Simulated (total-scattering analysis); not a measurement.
# Thermal motion in the zinc-blende solid solution (Cd₀.₅₉,Zn₀.₄₁)Te

512 atoms of the zinc-blende solid solution (Cd₀.₅₉,Zn₀.₄₁)Te were heated step by step at zero pressure. The method: classical molecular dynamics, Stillinger-Weber II-VI potential (Zhou et al., Phys. Rev. B 88, 085309 (2013)). On the left stands the X-ray G(r) at three temperatures, each an average over 5.2 ps, on the right the mean square displacement along one direction. The run at 1950 K is left out, neither a sound crystal nor a full liquid.

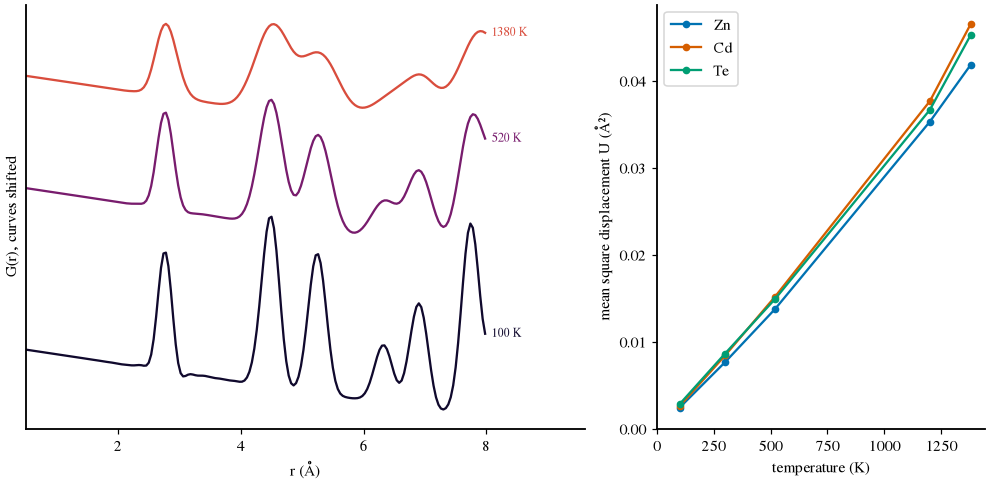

The peaks of G(r) are the distances between atoms; small ripples between them can come from the limited range of Q. Heating makes them wider and lower, since every atom swings further: U of Te grows from 0.0086 Å² at 300 K to 0.045 Å² at 1380 K. Over that range T rises 4.6-fold and U between 5.2-fold (Te) and 5.5-fold (Cd), more than in proportion, since the vibrations aren't quite harmonic. The motion is classical, so U goes to zero with the temperature; real atoms keep their zero-point motion. None of the runs shown melted in its few picoseconds. A small perfect crystal without a surface can be heated well beyond its melting point before it melts.

Unless a measurement is named, the values are calculated.

Run time: 37 s on 1 thread of Arm Neoverse V1, shared host (LAMMPS, dynamics of 29500 steps in all, Zn53Cd75Te128, 512 atoms).
